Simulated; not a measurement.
# Magnetic state of MnGa4 from several starts

Does MnGa4 prefer parallel or opposed moments?

Program: an electronic-structure code. Level of theory: PBEsol; plane-wave spin-polarised DFT, collinear, default PAW files, self-consistent single point. Results are calculated unless marked as measured.

**What experiment says.**

“Antiferromagnetic ground state in the MnGa4 intermetallic compound” (2018, arxiv:1802.03256) reports for MnGa4, cubic PtHg4 type, by neutron powder diffraction (annealed stoichiometric polycrystalline sample, 1.5 K): moment (ordered moment per Mn) 0.8 ± 0.03 μB.

This is a report of a sequence of runs, with most program output left out.

### 1. The structure

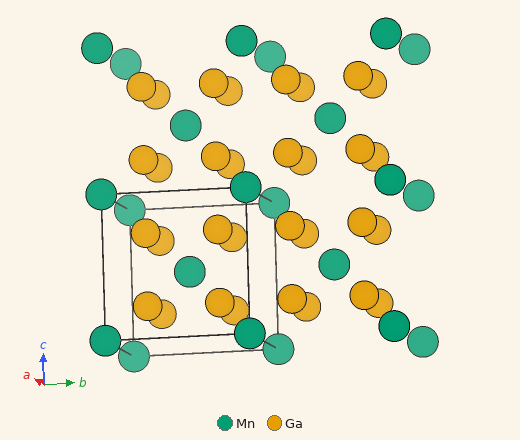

Start, viewed from a free direction; manganese teal, gallium orange. 1×2×2 cells are drawn. This picture shows the conventional cell, with its axes. Some periodic images of atoms are drawn too.

### 2. Start 1: ferro +

The first start has every moment pointing the same way.

File input.yaml:

```yaml
crystal:
  lattice:
    - [-2.77186439, 2.77186439, 2.77186439]
    - [2.77186439, -2.77186439, 2.77186439]
    - [2.77186439, 2.77186439, -2.77186439]
  atoms:
    - { symbol: Mn, position: [0.0, 0.0, 0.0], spin: 3.5 }
    - { symbol: Ga, position: [0.0, 0.0, 0.5] }
    - { symbol: Ga, position: [0.0, 0.5, 0.0] }
    - { symbol: Ga, position: [0.5, 0.0, 0.0] }
    - { symbol: Ga, position: [0.5, 0.5, 0.5] }
magnetization:
  spin_polarized: true
kpoints:
  mp_grid: { grid: [10, 10, 10] }
hamiltonian:
  xc: pbesol
scf:
  occupations: { method: fermi_dirac, width: 0.15 }
checkpoint:
  write: ground.run
  compress: false
  write_wavefunctions: false
  write_every: 100000
```

Command:

```sh
> dft run input.yaml --threads 8 --pin off --max-ram 15360MiB --backend cpu --events-out ev --progress --plain --runs-dir out
```

Elapsed: 4.3 s, on 8 threads of Arm Neoverse V2, shared host; peak memory 0.67 GiB.

Site moment by atom:

| atom | site moment (μB) |
| --- | --- |
| Mn1 | 0.240 |
| Ga2 | -0.004 |
| Ga3 | -0.004 |
| Ga4 | -0.004 |
| Ga5 | -0.004 |

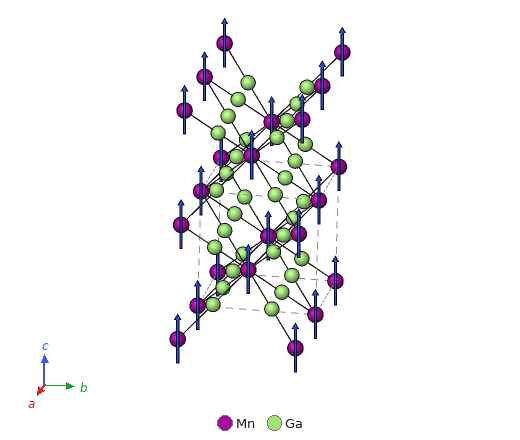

Site moment as arrows, the longest 0.240 μB. Up and down stand for the sign. Arrows give size and sign along the axis of quantisation, drawn up and down the page. 2×1×2 conventional cells are drawn. Some periodic images of atoms are drawn too.

The run ends ferromagnetic, with moments up to 0.240 μB.

### 3. Order 2, typed as antiferro q=(1/2,1/2,1/2) +−

Wavevectors q are in fractions of the reciprocal vectors of the first cell as typed.

Opposed moments come next; the k mesh has the same density, so that energies compare.

This order needs a doubled cell of 10 atoms.

input.yaml, the sections that differ from step 2:

```yaml
crystal:
  lattice:
    - [-5.54372878, 5.54372878, 5.54372878]
    - [0.0, 0.0, 5.54372878]
    - [0.0, 5.54372878, 0.0]
  atoms:
    - { symbol: Mn, position: [0.0, 0.0, 0.0], spin: 3.5 }
    - { symbol: Mn, position: [0.5, 0.0, 0.0], spin: -3.5 }
    - { symbol: Ga, position: [0.75, 0.0, 0.5] }
    - { symbol: Ga, position: [0.25, 0.0, 0.5] }
    - { symbol: Ga, position: [0.75, 0.5, 0.0] }
    - { symbol: Ga, position: [0.25, 0.5, 0.0] }
    - { symbol: Ga, position: [0.25, 0.0, 0.0] }
    - { symbol: Ga, position: [0.75, 0.0, 0.0] }
    - { symbol: Ga, position: [0.75, 0.5, 0.5] }
    - { symbol: Ga, position: [0.25, 0.5, 0.5] }
kpoints:
  mp_grid: { grid: [5, 10, 10] }
# magnetization, hamiltonian, scf, checkpoint: as in step 2
```

Run time: 8 s. Hardware: 8 threads; peak memory 1.3 GiB; 59 s of CPU time.

Site moment by atom:

| atom | site moment (μB) |
| --- | --- |
| Mn1 | 0.865 |
| Mn2 | -0.865 |
| Ga3 | 0.000 |
| Ga4 | 0.000 |
| Ga5 | 0.000 |
| Ga6 | 0.000 |
| Ga7 | 0.000 |
| Ga8 | 0.000 |
| Ga9 | 0.000 |
| Ga10 | 0.000 |

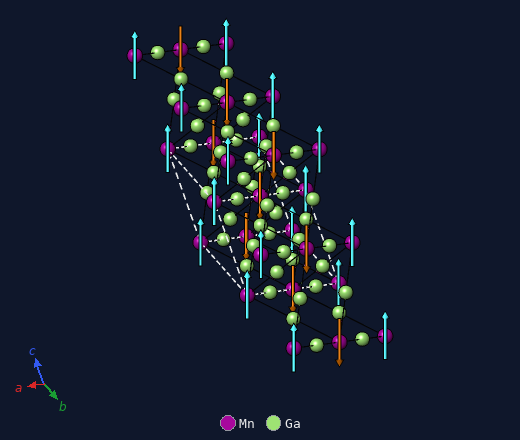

Site moment as arrows, the longest 0.865 μB. Up and down stand for the sign. Arrows give size and sign along the axis of quantisation, drawn up and down the page. The two directions have two colours. 1×2×2 cells are drawn. Some periodic images of atoms are drawn too.

The run ends antiferromagnetic, with moments up to 0.865 μB, 2.65 meV an atom below the first run in free energy.

### 4. Run 3 (antiferro q=(0,0,1/2) +−)

The density is converged from the given moments; the state reached depends on that start.

This order needs a doubled cell of 10 atoms.

This run holds the same structure in another cell (a 9.602 → 4.801 Å, b 5.544 → 4.801 Å, c 5.544 → 9.602 Å, α 90.0 → 109.5°, β 54.7 → 109.5°, γ 54.7 → 109.5°).

input.yaml, the sections that differ from step 3:

```yaml
crystal:
  lattice:
    - [-2.77186439, 2.77186439, 2.77186439]
    - [2.77186439, -2.77186439, 2.77186439]
    - [5.54372878, 5.54372878, -5.54372878]
  atoms:
    - { symbol: Mn, position: [0.0, 0.0, 0.0], spin: 3.5 }
    - { symbol: Mn, position: [0.0, 0.0, 0.5], spin: -3.5 }
    - { symbol: Ga, position: [0.0, 0.0, 0.25] }
    - { symbol: Ga, position: [0.0, 0.0, 0.75] }
    - { symbol: Ga, position: [0.0, 0.5, 0.0] }
    - { symbol: Ga, position: [0.0, 0.5, 0.5] }
    - { symbol: Ga, position: [0.5, 0.0, 0.0] }
    - { symbol: Ga, position: [0.5, 0.0, 0.5] }
    - { symbol: Ga, position: [0.5, 0.5, 0.25] }
    - { symbol: Ga, position: [0.5, 0.5, 0.75] }
kpoints:
  mp_grid: { grid: [10, 10, 5] }
# magnetization, hamiltonian, scf, checkpoint: as in step 3
```

The job ended after 3.8 min (8 threads; peak memory 7.3 GiB; 29 min of CPU time).

The site moment vanishes on all atoms.

The run ends non-magnetic by the rule used here (no moment over 0.15 μB; the largest is 0.000).

### 5. Energies of the orders

Lowest of the starts tried; no proof of the ground state; «order kept» is no where a typed moment turned over or fell under 0.15 μB. Ranking, by row:

| typed order | final state | order kept | energy over the lowest (meV an atom) | energy (meV a magnetic atom) | largest moment (μB) | net moment (μB a cell) | atoms |
| --- | --- | --- | --- | --- | --- | --- | --- |
| antiferro q=(1/2,1/2,1/2) +- | antiferromagnetic | yes | 0 | 0 | 0.865 | 0 | 10 |
| ferro + | ferromagnetic | yes | 2.648 | 13.24 | 0.24 | 0.229 | 5 |
| antiferro q=(0,0,1/2) +- | non-magnetic | no | 2.692 | 13.46 | 0 | 0 | 10 |

### 6. Summary of results

| Property | Result |
| --- | --- |
| lowest state found | antiferromagnetic (typed antiferro q=(1/2,1/2,1/2) +−) |
| largest site moment in that state | 0.865 μB |
| net moment a cell in that state | 0 μB |
| next state | ferromagnetic, 13.2 meV a magnetic atom higher |

What this shows: Of the runs that finished, the antiferromagnetic state from the start «antiferro q=(1/2,1/2,1/2) +−» lies lowest, with moments up to 0.865 μB, 13 meV a magnetic atom below the next, a ferromagnetic state. 1 of 3 starts lost or turned typed moments, so their energies belong to the state reached, not the one typed. These are free energies at a smearing of 0.15 eV; extrapolated to zero width the step to the next state is 34.4 meV a magnetic atom.

To bear in mind: Only free energies at a smearing of 0.15 eV are compared; with states at the Fermi level the differences shift at zero width. Only 3 distinct end states were reached, which is no proof of the ground state: further patterns and wavevectors are not in the ranking. Computed site moments are spin alone, inside a sphere; measured ones hold the orbital part as well. The cell is a computed entry of a database, at its computed volume; whether it is the phase that this substance takes at low temperature was not checked, so the results belong to this structure alone.

Calculation against experiment:

| quantity | measured | PBEsol |
| --- | --- | --- |
| moment (Mn) (μB) | 0.8 | 0.86 (+8.1 %) |

Measured values from arxiv:1802.03256 (2018).

**Verdict.** The moment is off by +8.1 %. No cell relaxation is part of this session.

[Logs and program files are shortened in this print: banners, set-up blocks, solver, clock and traceback lines can be left out without a mark of their own.]

[Logs are printed without paths, hosts, clocks, repeated set-up lines and the standing remarks that a program may print on its own settings, such as how far it seeks lower states.]

[Hosts, paths, dates, database ids (printed as entryN), source tags and the programs' standing remarks are cut or masked in the printed files.]

[Where a cell is said to come from a database of computed structures, the database is the Materials Project.]
